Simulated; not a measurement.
**Single-point calculation, with input and output: InHO$_{2}$**

The run: single-point calculation of InHO$_{2}$ (Pmn2₁, 8 atoms in the cell). Method and program: DFT PBEsol, scalar-relativistic, plane waves, PAW, no spin polarisation.

The structure derives from an entry of the Crystallography Open Database. It belongs to a series of runs on one base structure; here: structure reported for this formula (Pmn2_1, No. 31). Figures and captions count atoms from 1; the log counts them from 0 in places.

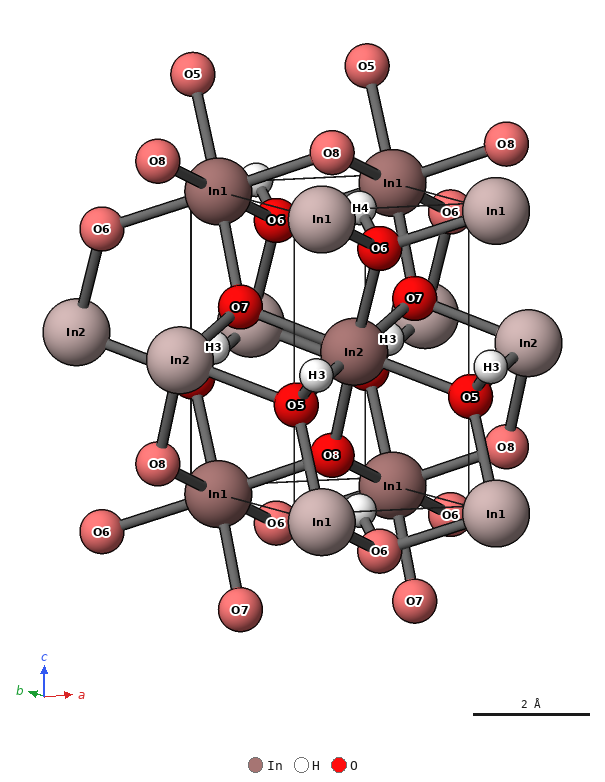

The structure (ball-and-stick view of the cell of the calculation, seen slightly off an axis; neighbours outside the cell are drawn fainter; atoms are numbered from 1 in the order of the input). An atom can appear more than once, as a periodic image.

## Results in brief

| quantity | value |
| --- | --- |
| outcome | converged |
| space group (tolerance 0.01 Å) | Pmn2₁ (31) |
| electrons treated | 52 |
| free energy | −13326.9488 eV |
| Fermi energy | 8.504 eV |
| gap on the k-point mesh | 2.08 eV |
| pressure | 1.88 GPa |
| largest force (length of the vector) | 0.542 eV/Å |
| hardware | 1 thread of Arm Neoverse N1, 24 GiB of memory available, shared host |
| wall time | 13 s |
| peak memory | 0.33 GiB |

## Input file
```yaml
crystal:
  lattice:
    - [3.27, 0.0, 0.0]
    - [0.0, 4.56, 0.0]
    - [0.0, 0.0, 5.26]
  atoms:
    - { symbol: In, position: [0.0, 0.73562, 0.0] }
    - { symbol: In, position: [0.5, 0.26438, 0.5] }
    - { symbol: H, position: [0.0, 0.787, 0.48] }
    - { symbol: H, position: [0.5, 0.213, 0.98] }
    - { symbol: O, position: [0.0, 0.982, 0.364] }
    - { symbol: O, position: [0.5, 0.018, 0.864] }
    - { symbol: O, position: [0.0, 0.522, 0.638] }
    - { symbol: O, position: [0.5, 0.478, 0.138] }
basis:
  ecutwfc: 420
kpoints:
  mp_grid: { grid: [6, 4, 4] }
hamiltonian:
  xc: pbesol
scf:
  occupations: { method: gaussian, width: 0.1 }
  lower_state_search: "off"
output:
  forces: true
  stress: true
  eigenvalues: true
```

Launch command:
```bash
dft run input.yaml --threads 1 --pin off --max-ram 2560MiB --backend cpu --events-out ev --progress --plain --runs-dir out
```

## What the program printed
```
Engine: dft, aarch64-unknown-linux-gnu
Pseudopotentials: kind: paw
Pseudopotential: In, paw, valence charge 13, recommended cutoff 420 eV (normal), In.paw
Pseudopotential: H, paw, valence charge 1, recommended cutoff 420 eV (normal), H.paw
Pseudopotential: O, paw, valence charge 6, recommended cutoff 420 eV (normal), O.paw
Functional definition: PBEsol
  exchange = pbesol_x
  correlation = pbesol_c
Crystal: 8 atoms, lattice volume = 78.433 Å³
Basis set: ecut = 420 eV, 1537 PW (Γ), exchange–correlation on 48×64×72 points (8 copies of the dense FFT grid, shifted against one another)
Bands: 34, of which v1, the nominal top of the filled ones, is band 26 counted from 1 (25 counted from 0)
Symmetry: 4 space group operations
Space group: Pmn21 (ITA 31), of the structure as read, at distance tolerance 4.3e-5 Å
k-points: 36 of 96 (time reversal used)
Non-local potential: In, projectors of the file, l = 0: 2, l = 1: 2, l = 2: 2, l = 3: 2
Non-local potential: H, projectors of the file, l = 0: 2, l = 1: 1
Non-local potential: O, projectors of the file, l = 0: 2, l = 1: 2, l = 2: 1
PAW form: soft (Blöchl's): semilocal exchange-correlation on the pseudo side does not see the compensation charge
PAW frozen core: In, regenerated for the run's functional, and the local potential with it (the file was generated under x = pbe(κ = 0.804, μ = 0.2195149727645171), c = pbe(β = 0.06672455060314922))
PAW frozen core: O, regenerated for the run's functional, and the local potential with it (the file was generated under x = pbe(κ = 0.804, μ = 0.2195149727645171), c = pbe(β = 0.06672455060314922))
PAW one-centre angular grid: In, 590 points (default); XC on 64 Gauss nodes
PAW one-centre angular grid: H, 110 points (default); XC on 64 Gauss nodes
PAW one-centre angular grid: O, 110 points (default); XC on 64 Gauss nodes
Initial density: superposition of atomic densities (neutral atoms: chi_scale 0, normalization atom), corrected by the library's trained network
Initial wavefunctions: pseudopotential atomic-orbital guess
Functional: x = pbesol(κ = 0.804, μ = 0.12345679012345678), c = pbesol(β = 0.046)
SCF iter   1: F=—  HF=-13326.987365 eV  |F-HF|=—  |Δ(HF+E_count)|=         —  Δρ=1.46e-2  dr2=1.35e-1  ethr=1.77e-3  ⟨swp⟩=5.6  Hψ=4957  notcnv=0  defer=11
preconditioner: auto → Resta (q_TF=auto, 2.548 Å⁻¹)  ε∞=4.0  [insulator: Δε(μ)=1.942 eV  Ē_g=17.373 eV  σ=0.100 eV  W_gap=1.00  n_scr=20 (ndim 8)  ℏωp=30.2 eV  f_vac=0.021  D(μ)=0.00/eV (n_scr^D=0)  ε∞_Penn≈4.0]
SCF iter   2: F=—  HF=-13326.949461 eV  |F-HF|=—  |Δ(HF+E_count)|=   3.79e-2  Δρ=2.89e-3  dr2=3.74e-3  ethr=2.59e-4  ⟨swp⟩=2.1  Hψ=1996  notcnv=0  defer=131
SCF iter   3: F=—  HF=-13326.948853 eV  |F-HF|=—  |Δ(HF+E_count)|=   6.08e-4  Δρ=1.29e-3  dr2=1.00e-3  ethr=7.18e-6  ⟨swp⟩=2.9  Hψ=2143  notcnv=0  defer=59
automatic band count: iteration 3 solves 32 bands in place of 34: the levels show a gap, and the empty bands left out lie too high to hold charge; the band table lists the bands solved (type scf.n_extra_bands for more)
SCF iter   4: F=—  HF=-13326.948822 eV  |F-HF|=—  |Δ(HF+E_count)|=   3.13e-5  Δρ=5.26e-4  dr2=1.76e-4  ethr=1.93e-6  ⟨swp⟩=3.0  Hψ=2108  notcnv=0  defer=59
SCF iter   5: F=—  HF=-13326.948813 eV  |F-HF|=—  |Δ(HF+E_count)|=   9.11e-6  Δρ=1.77e-4  dr2=2.02e-5  ethr=3.38e-7  ⟨swp⟩=2.1  Hψ=1501  notcnv=0  defer=59
SCF iter   6: F=—  HF=-13326.948773 eV  |F-HF|=—  |Δ(HF+E_count)|=   3.97e-5  Δρ=4.72e-5  dr2=1.77e-6  ethr=3.89e-8  ⟨swp⟩=2.0  Hψ=1521  notcnv=0  defer=59
SCF iter   7: F=-13326.948775 eV  HF=-13326.948775 eV  |F-HF|=4.12e-8  |Δ(HF+E_count)|=   1.93e-6  Δρ=6.72e-6  dr2=3.84e-8  ethr=1.92e-10  ⟨swp⟩=7.7  Hψ=5428  notcnv=0
SCF 1 converged in 7 iterations: F = -13326.948775 eV  dr2 = 3.84e-8
  greatest PAW one-centre occupation: 0.991 electrons in one spin orbital (limit 2), on the In atom at site 1 (counted from 0), in its partial waves of l = 2
SCF converged after 7 iterations
Free energy (F): -13326.948775 eV
Harris-Foulkes:  -13326.948775 eV  (|F-HF|=4.12e-8)
Internal energy: -13326.948775 eV  (E = F + TS)
E sigma→0 (E₀):  -13326.948775 eV
Fermi energy:    8.503983 eV
--- Per-component energies (eV) ---
  E_band       = -42.793330
  E_kinetic    = 1218.922973
  E_local      = -3390.779111  (includes V_loc(G=0)·N_el)
  E_nonlocal   = 942.126789
  E_hartree    = 1274.632310
  E_xc         = -732.822412
  E_vxc        = -593.448550  (∫ρ·V_xc dr)
  E_paw        = -8791.466851  (= ΣΔE_a)
  E_vpaw       = -768.891737  (= ΣTr[D̂ρ^β])
  E_aug_tail   = 0.007673  (compensation charges beyond the density's cutoff)
  E_ewald      = -3848.183103
  E_core_change = 0.612957  (= ΣΔE_core)
  E_smearing   = -0.000000  (= −TS)
  E_closure    = -0.000000  (closes the sum)
  Σ components = -13326.948775   (vs F -13326.948775, Δ=0.00e0)
--- Forces (eV/Å), atoms counted from 1 ---
  atom   1  In     0.00000000    -0.16644666    -0.01162959
  atom   2  In     0.00000000     0.16644666    -0.01162959
  atom   3  H      0.00000000     0.21693151     0.01198426
  atom   4  H      0.00000000    -0.21693151     0.01198426
  atom   5  O      0.00000000    -0.50887750     0.18549625
  atom   6  O      0.00000000     0.50887750     0.18549625
  atom   7  O      0.00000000     0.21999287    -0.18585498
  atom   8  O      0.00000000    -0.21999287    -0.18585498
  max |Σ_I F_I| component: 8.11e-6 eV/Å
--- Stress (GPa, compression-positive) ---
        3.310230       0.000000       0.000000
        0.000000       0.193282       0.000000
        0.000000       0.000000       2.122289
  P = ⅓ Tr σ = 1.8753 GPa (18.753 kbar)
--- Band table (eV; the first three rows and the last of 36) ---
  k-point 0: bands = ["-10.9825", "-10.3126", "-8.6410", "-8.6132", "-4.8411", "-4.5924", "-4.5194", "-4.5182", "-4.5061", "-4.2987", "-4.2050", "-4.1969", "-4.1517", "-3.4656", "1.3274", "2.4922", "2.9547", "3.8596", "4.9667", "5.1804", "6.2976", "6.8592", "7.1012", "7.4470", "7.4480", "7.4662", "9.5414", "14.4631", "14.5544", "15.6877", "18.5142", "18.9022"]
  k-point 1: bands = ["-10.8589", "-10.3674", "-8.7299", "-8.6878", "-4.7010", "-4.5692", "-4.5096", "-4.4996", "-4.4524", "-4.2879", "-4.2061", "-4.2011", "-4.1687", "-3.6246", "1.4013", "2.1621", "3.1701", "4.3961", "4.9893", "5.1500", "6.0909", "6.5301", "6.8423", "7.0295", "7.4416", "7.4440", "10.6219", "13.9082", "15.2813", "16.0886", "18.2972", "18.6146"]
  k-point 2: bands = ["-10.5794", "-10.5794", "-8.7880", "-8.7880", "-4.5530", "-4.5530", "-4.4959", "-4.4959", "-4.3407", "-4.3407", "-4.1960", "-4.1960", "-3.9891", "-3.9891", "1.6688", "1.6688", "3.9854", "3.9854", "5.5649", "5.5649", "5.6084", "5.6084", "6.7895", "6.7895", "7.4392", "7.4392", "12.4304", "12.4304", "16.6164", "16.6164", "17.6674", "17.6674"]
  k-point 35: bands = ["-10.3153", "-10.3153", "-8.8545", "-8.8545", "-4.4290", "-4.4290", "-4.2849", "-4.2849", "-4.2620", "-4.2620", "-4.0914", "-4.0914", "-3.8067", "-3.8067", "2.1100", "2.1100", "2.3691", "2.3691", "4.7035", "4.7035", "6.0221", "6.0221", "6.3737", "6.3737", "7.0412", "7.0412", "13.5787", "13.5787", "16.0131", "16.0131", "18.0624", "18.0624"]
```

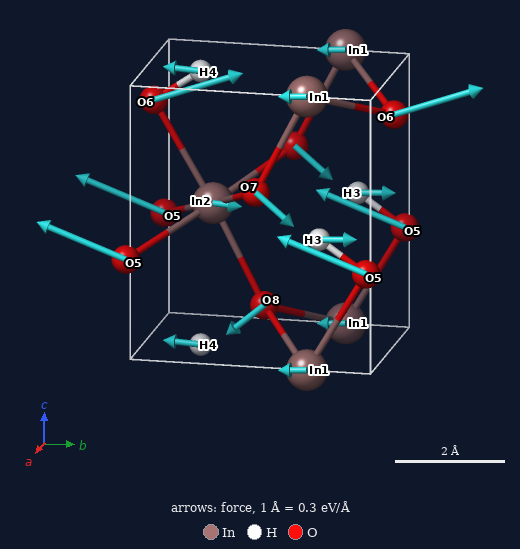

Forces on the atoms as teal arrows (ball-and-stick view of the cell of the calculation, seen slightly off an axis; atoms are numbered from 1 in the order of the input). The largest act on O5, O6 (0.54 eV/Å); O7, O8 (0.29 eV/Å); H3, H4 (0.22 eV/Å); In1, In2 (0.17 eV/Å). The geometry is not a stationary point of this energy.

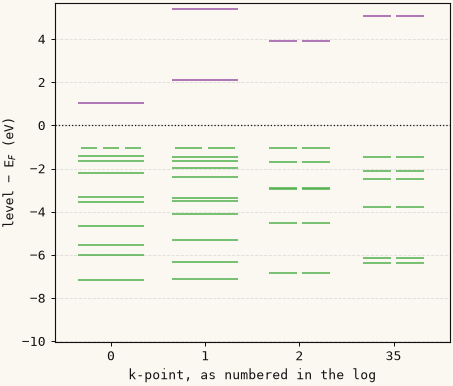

Kohn–Sham levels near the Fermi level (dotted) at the few k-points that the log prints; levels within 0.02 eV of each other stand side by side. Among these points the highest filled and lowest empty levels are 2.08 eV apart, which is the gap on the mesh.
